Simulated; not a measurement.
# GaN (F-43m): optical mode 2 T2, moving along [110] against strain, fitted and tested on a withheld row

System: GaN (F-43m), 1 N and 1 Ga in the cell. From the study “GaN (F-43m) under uniaxial strain along [110]”.

Method: DFT LDA, scalar-relativistic, plane waves, PAW; PAW set soft_1. Settings shared by all rows: cutoff 420 eV. These are harmonic frequencies at zero temperature: anharmonic shifts, linewidths and thermal expansion are left out. The PAW files were made for PBE; the program adapts parts of them to the functional of the run, but their partial waves stay those of PBE, an approximation that was not tested in this session. Only the zone centre was solved, so an instability at another wavevector cannot show here.

Without the LO-TO term; optical modes are counted from below at rest and tracked from member to member by their patterns, and modes that stay within 0.3 cm⁻¹ of each other stand once; labels, where given, are those at rest; the edges not held and the atoms are relaxed in each cell.

Results; the value marked ? is withheld:

| strain (%) | optical mode 2 T2, moving along [110] (cm⁻¹) |
| --- | --- |
| -4 | ? |
| -3 | 565.14 |
| -2 | 561.76 |
| -1 | 557.55 |
| 0 | 552.51 |
| 1 | 546.65 |
| 2 | 539.99 |
| 3 | 532.54 |
| 4 | 524.31 |

**Question.** What optical mode 2 T2, moving along [110] should the row at strain = -4 % hold? Fit a suitable law to the other rows.

**Law.** A mode that keeps its pattern shifts smoothly with strain, linearly at first; a cubic holds the slope and its change. In symbols, ω = c0 + c1 x + c2 x² + c3 x³, x in %, with optical mode 2 T2, moving along [110] in cm⁻¹.

**Fit.** Least squares on 8 rows gives c0 = 552.507, c1 = -5.4511, c2 = -0.40758 and c3 = 0.0019949.

| strain (%) | computed | fit | computed − fit |
| --- | --- | --- | --- |
| -3 | 565.14 | 565.138 | 0.002 |
| -2 | 561.76 | 561.763 | -0.003 |
| -1 | 557.55 | 557.549 | 0.001 |
| 0 | 552.51 | 552.507 | 0.003 |
| 1 | 546.65 | 546.650 | 0.000 |
| 2 | 539.99 | 539.990 | 0.000 |
| 3 | 532.54 | 532.539 | 0.001 |
| 4 | 524.31 | 524.309 | 0.001 |

At zero strain the mode shifts by -5.45 cm⁻¹, or -0.987 %, for each percent of strain.

**Prediction.** At strain = -4 % the law predicts 567.662 cm⁻¹. The computed value is 567.70 cm⁻¹, 0.038 above the prediction (under 0.1 % of it). The row lies beyond the fitted rows, so this is an extrapolation. The miss is 21 times the rms residual of the fit, 0.002.

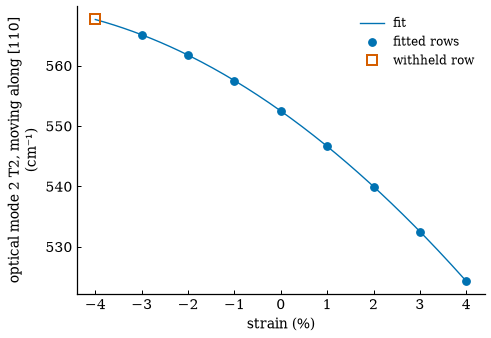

The rows, the fitted law and the withheld row.

Wall times in the study that this comes from, which may hold more runs than are used here (LDA, GaN, 2 atoms, cutoff 420 eV), all on 4 threads of Arm Neoverse V1, shared host:

| run | k-mesh | runs | wall time |
| --- | --- | --- | --- |
| cell relaxation | 10×10×10 | 1 | 4.2 s |
| cell relaxation | 12×12×12 | 9 | 1.7 to 21 s each |
| DFPT phonons | 12×12×12 | 9 | 17 to 22 s each |

[Hosts, paths, dates, database ids (printed as entryN), source tags and the programs' standing remarks are cut or masked in the printed files.]
